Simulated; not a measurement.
**Run report: MgCu2O3, single-point calculation**

The run: single-point calculation of MgCu2O3 (P4/mmm, 6 atoms in the cell). Method and program: DFT PBE, scalar-relativistic, plane waves, PAW, no spin polarisation.

The structure derives from a Materials Project entry. It belongs to a series of runs on one base structure; here: no spin polarisation.

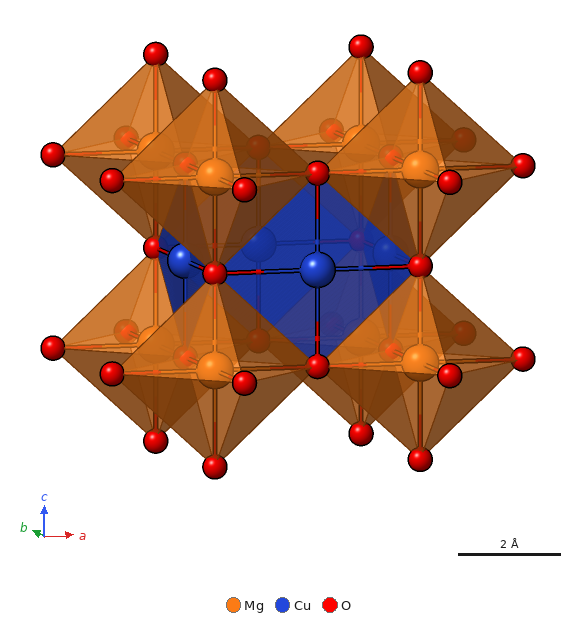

Fig. 1: The structure (polyhedral view of the cell of the calculation, seen slightly off an axis; polyhedra are completed across the faces of the cell).

### The input
```yaml
crystal:
  lattice:
    - [4.226549, 0.0, 0.0]
    - [0.0, 4.226549, 0.0]
    - [0.0, 0.0, 3.85437]
  atoms:
    - { symbol: Mg, position: [0.0, 0.0, 0.0] }
    - { symbol: Cu, position: [0.0, 0.5, 0.5] }
    - { symbol: Cu, position: [0.5, 0.0, 0.5] }
    - { symbol: O, position: [0.0, 0.5, 0.0] }
    - { symbol: O, position: [0.5, 0.0, 0.0] }
    - { symbol: O, position: [0.0, 0.0, 0.5] }
basis:
  ecutwfc: 420
kpoints:
  mp_grid: { grid: [8, 8, 10] }
hamiltonian:
  xc: pbe
scf:
  occupations: { method: gaussian, width: 0.1 }
  lower_state_search: "off"
output:
  forces: true
  stress: true
  eigenvalues: true
```

Hardware: 1 thread of Arm Neoverse V2, 24 GiB of memory available, shared host.

Launch command:
```bash
dft run input.yaml --threads 1 --pin off --max-ram 2560MiB --backend cpu --events-out ev --progress --plain --runs-dir out
```

### What the program printed
```
Engine: dft, aarch64-unknown-linux-gnu
Pseudopotentials: kind: paw
Pseudopotential: Mg, paw, valence charge 10, recommended cutoff 420 eV (normal), Mg.paw
Pseudopotential: Cu, paw, valence charge 19, recommended cutoff 420 eV (normal), Cu.paw
Pseudopotential: O, paw, valence charge 6, recommended cutoff 420 eV (normal), O.paw
Functional definition: PBE
  parameter kappa = 0.804
  parameter beta = 0.06672455060314922
  exchange = pbe_x(kappa = kappa, mu = beta*pi^2/3)
  correlation = pbe_c(beta = beta)
Crystal: 6 atoms, lattice volume = 68.853 Å³
Basis set: ecut = 420 eV, 1329 PW (Γ), exchange–correlation on 60×60×54 points (8 copies of the dense FFT grid, shifted against one another)
Bands: 40, of which v1, the nominal top of the filled ones, is band 33 counted from 1 (32 counted from 0)
Symmetry: 16 space group operations
Space group: P4/mmm (ITA 123), of the structure as read, at distance tolerance 4.1e-5 Å
k-points: 90 of 640
Non-local potential: Mg, projectors of the file, l = 0: 3, l = 1: 2, l = 2: 1
Non-local potential: Cu, projectors of the file, l = 0: 3, l = 1: 2, l = 2: 3, l = 3: 1
Non-local potential: O, projectors of the file, l = 0: 2, l = 1: 2, l = 2: 1
PAW form: soft (Blöchl's): semilocal exchange-correlation on the pseudo side does not see the compensation charge
PAW one-centre angular grid: Mg, 110 points (default); XC on 64 Gauss nodes
PAW one-centre angular grid: Cu, 590 points (default); XC on 64 Gauss nodes
PAW one-centre angular grid: O, 110 points (default); XC on 64 Gauss nodes
Initial density: superposition of atomic densities (neutral atoms: chi_scale 0, normalization atom), corrected by the library's trained network
Initial wavefunctions: pseudopotential atomic-orbital guess
Functional: x = pbe(κ = 0.804, μ = 0.2195149727645171), c = pbe(β = 0.06672455060314922)
SCF iter   1: F=—  HF=-16875.336194 eV  |F-HF|=—  |Δ(HF+E_count)|=         —  Δρ=6.01e-3  dr2=1.67e-2  ethr=1.77e-3  ⟨swp⟩=5.6  Hψ=13639  notcnv=0  defer=63
preconditioner: auto → LDOS  [metal: Δε(μ)=0.003 eV  Ē_g=11.908 eV  σ=0.100 eV  W_gap=0.02  n_scr=26 (ndim 8)  ℏωp=29.0 eV  f_vac=0.108  D(μ)=3.01/eV (n_scr^D=26)  β→1.0]
SCF iter   2: F=—  HF=-16875.333994 eV  |F-HF|=—  |Δ(HF+E_count)|=   2.20e-3  Δρ=2.01e-3  dr2=1.99e-3  ethr=2.53e-5  ⟨swp⟩=2.1  Hψ=6147  notcnv=0  defer=123
SCF iter   3: F=—  HF=-16875.334130 eV  |F-HF|=—  |Δ(HF+E_count)|=   1.36e-4  Δρ=2.53e-3  dr2=2.87e-3  ethr=3.02e-6  ⟨swp⟩=2.0  Hψ=6245  notcnv=0  defer=123
SCF iter   4: F=—  HF=-16875.333801 eV  |F-HF|=—  |Δ(HF+E_count)|=   3.29e-4  Δρ=1.63e-3  dr2=1.28e-3  ethr=3.02e-6  ⟨swp⟩=1.0  Hψ=3426  notcnv=0  defer=123
SCF iter   5: F=—  HF=-16875.333657 eV  |F-HF|=—  |Δ(HF+E_count)|=   1.44e-4  Δρ=7.85e-4  dr2=2.73e-4  ethr=1.93e-6  ⟨swp⟩=1.0  Hψ=3428  notcnv=0  defer=123
SCF iter   6: F=—  HF=-16875.333612 eV  |F-HF|=—  |Δ(HF+E_count)|=   4.45e-5  Δρ=1.00e-4  dr2=4.47e-6  ethr=4.14e-7  ⟨swp⟩=2.0  Hψ=4437  notcnv=0  defer=123
SCF iter   7: F=—  HF=-16875.333366 eV  |F-HF|=—  |Δ(HF+E_count)|=   2.46e-4  Δρ=2.09e-5  dr2=8.33e-8  ethr=1.52e-10  ⟨swp⟩=8.9  Hψ=19550  notcnv=0
SCF iter   8: F=-16875.333366 eV  HF=-16875.333366 eV  |F-HF|=9.21e-9  |Δ(HF+E_count)|=   2.06e-7  Δρ=4.52e-6  dr2=4.45e-9  ethr=1.26e-10  ⟨swp⟩=3.0  Hψ=13960  notcnv=0
SCF 1 converged in 8 iterations: F = -16875.333366 eV  dr2 = 4.45e-9
  greatest PAW one-centre occupation: 1.000 electrons in one spin orbital (limit 2), on the Cu atom at site 2 (counted from 0), in its partial waves of l = 0
SCF converged after 8 iterations
Free energy (F): -16875.333366 eV
Harris-Foulkes:  -16875.333366 eV  (|F-HF|=9.21e-9)
Internal energy: -16875.319113 eV  (E = F + TS)
E sigma→0 (E₀):  -16875.326240 eV
Entropy (-TS):   -0.014253 eV (-2.375 meV/atom)
Fermi energy:    8.414663 eV
--- Per-component energies (eV) ---
  E_band       = -1319.241369
  E_kinetic    = 1195.801549
  E_local      = -12830.448987  (includes V_loc(G=0)·N_el)
  E_nonlocal   = 1023.623313
  E_hartree    = 5438.082549
  E_xc         = -426.979241
  E_vxc        = -547.639413  (∫ρ·V_xc dr)
  E_paw        = -4091.677618  (= ΣΔE_a)
  E_vpaw       = -1036.750597  (= ΣTr[D̂ρ^β])
  E_aug_tail   = 0.007836  (compensation charges beyond the density's cutoff)
  E_ewald      = -7183.728514
  E_smearing   = -0.014253  (= −TS)
  E_closure    = 0.000000  (closes the sum)
  Σ components = -16875.333366   (vs F -16875.333366, Δ=0.00e0)
--- Forces (eV/Å), atoms counted from 1 ---
  atom   1  Mg    -0.00000000     0.00000000     0.00000000
  atom   2  Cu     0.00000000    -0.00000000     0.00000000
  atom   3  Cu     0.00000000    -0.00000000     0.00000000
  atom   4  O      0.00000000    -0.00000000     0.00000000
  atom   5  O      0.00000000    -0.00000000     0.00000000
  atom   6  O     -0.00000000    -0.00000000     0.00000000
  max |Σ_I F_I| component: 1.01e-28 eV/Å
--- Stress (GPa, compression-positive) ---
        0.527792       0.000000       0.000000
        0.000000       0.527792       0.000000
        0.000000       0.000000       0.303357
  P = ⅓ Tr σ = 0.4530 GPa (4.530 kbar)
--- Band table (eV; the first three rows and the last of 90) ---
  k-point 0: bands = ["-103.8586", "-103.8580", "-64.4564", "-61.4098", "-61.4088", "-61.2535", "-61.2535", "-61.0428", "-61.0428", "-31.2572", "-31.2064", "-31.2064", "-10.6076", "-8.7660", "-8.4320", "3.2636", "3.2636", "3.3867", "5.5122", "5.5631", "5.6579", "5.8657", "5.8657", "6.1041", "6.2873", "6.2873", "6.3317", "6.3317", "6.3880", "6.6279", "6.7691", "6.7729", "7.3529", "7.3529", "9.8749", "15.8090", "17.2164", "17.2164", "17.3674", "19.4024"]
  k-point 1: bands = ["-103.8586", "-103.8579", "-64.4564", "-61.4099", "-61.4088", "-61.2535", "-61.2535", "-61.0428", "-61.0428", "-31.2580", "-31.2063", "-31.2063", "-10.5753", "-8.7690", "-8.4081", "3.2942", "3.2945", "3.2945", "5.0342", "5.5543", "5.5884", "5.5884", "5.6603", "5.6989", "6.1485", "6.1485", "6.4230", "6.6095", "6.6095", "6.7692", "6.8220", "7.1386", "7.5074", "7.5074", "10.2519", "16.0406", "17.0752", "17.0752", "17.4076", "19.0862"]
  k-point 2: bands = ["-103.8586", "-103.8579", "-64.4564", "-61.4099", "-61.4088", "-61.2535", "-61.2535", "-61.0428", "-61.0428", "-31.2603", "-31.2062", "-31.2062", "-10.4873", "-8.7801", "-8.3446", "3.0565", "3.3870", "3.3870", "4.2686", "5.0270", "5.1687", "5.1687", "5.6054", "5.6666", "5.9071", "5.9071", "6.4340", "6.7695", "6.9820", "6.9837", "6.9837", "7.6872", "7.8277", "7.8277", "11.1569", "16.6944", "16.7318", "16.7318", "17.2871", "18.8303"]
  k-point 89: bands = ["-103.8583", "-103.8583", "-64.4564", "-61.4094", "-61.4094", "-61.2580", "-61.2489", "-61.0470", "-61.0388", "-31.2657", "-31.2079", "-31.2079", "-10.0199", "-8.4280", "-8.4280", "1.8116", "1.8116", "1.8758", "3.2809", "3.2809", "4.2781", "5.2281", "5.7585", "6.0932", "6.0932", "6.2500", "7.1105", "7.1105", "7.2680", "7.7538", "8.0498", "8.8080", "9.7848", "9.7848", "10.5006", "15.6062", "17.2327", "17.2327", "17.3730", "17.3730"]
```

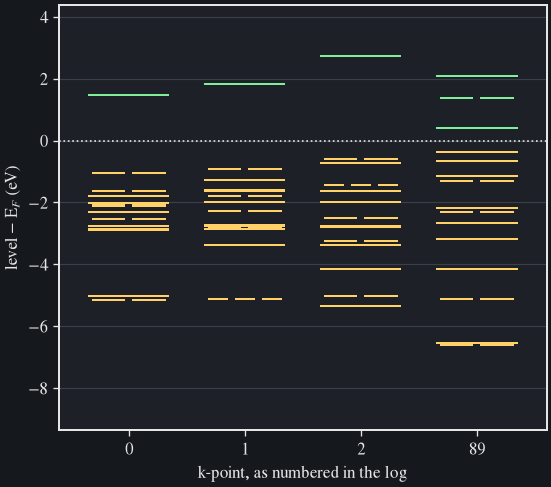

Fig. 2: Kohn–Sham levels near the Fermi level (dotted) at the few k-points that the log prints; levels within 0.02 eV of each other stand side by side. The system is metallic on the full mesh.

### Results in brief

```tsv
quantity	value
outcome	converged
space group (tolerance 0.01 Å)	P4/mmm (123)
electrons treated	66
free energy	−16875.3334 eV
Fermi energy	8.415 eV
gap on the k-point mesh	none (metallic)
pressure	0.45 GPa
largest force (length of the vector)	under 0.001 eV/Å
wall time	13 s
peak memory	0.45 GiB
```

### Notes

The run has no spin polarisation, so a magnetic state may lie lower.
